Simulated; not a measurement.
# Electronic density of states of 1H-WTe₂ monolayer

1H-WTe₂ monolayer, with a = 3.452 Å in the plane. Computed with PBEsol (a plane-wave cutoff of 420 eV and 12 × 12 × 1 k-points). The curves are smoothed (Gaussian, σ = 0.16 eV). Zero is the top of the valence band. Much of the empty weight without a curve is what the projection leaves unassigned; the run counts them as W 6p, though other empty shells have a part in them.

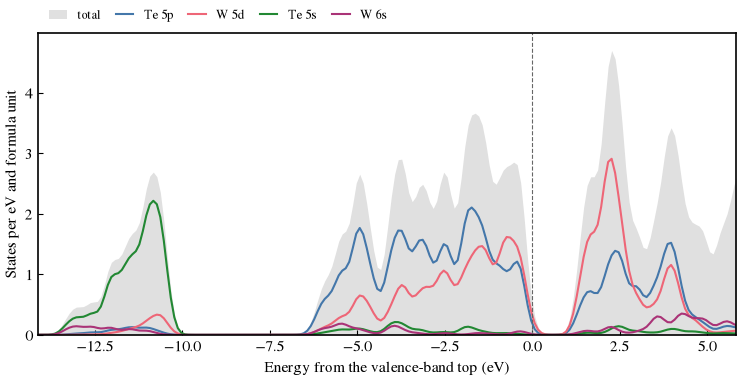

## Questions

1. Where in the plot is the highest peak of filled states, and what makes it?
2. What are the lowest empty states made of?
3. Which shell makes up most of the top of the valence band?

## Answers

1. Near −1.6 eV; a mix of Te 5p (56 %) and W 5d (38 %).
2. Mainly W 5d (61 %) with Te 5p (29 %), counted over 1.5 eV from the edge.
3. A mix of W 5d (55 %) and Te 5p (40 %), counted over the uppermost 1 eV.

PBEsol as a rule gives too small a gap. The run has no spin–orbit coupling, which matters for W and Te. The stable form of such sheets is the distorted 1T′ one, which has next to no gap.

Cost of the run (SCF, states at listed k-points, fields at the nuclei and DOS, PBEsol, Te2W, 3 atoms, k-mesh 12×12×1, cutoff 420 eV): 41 s of wall time on 2 threads of AMD EPYC 7571, shared host.
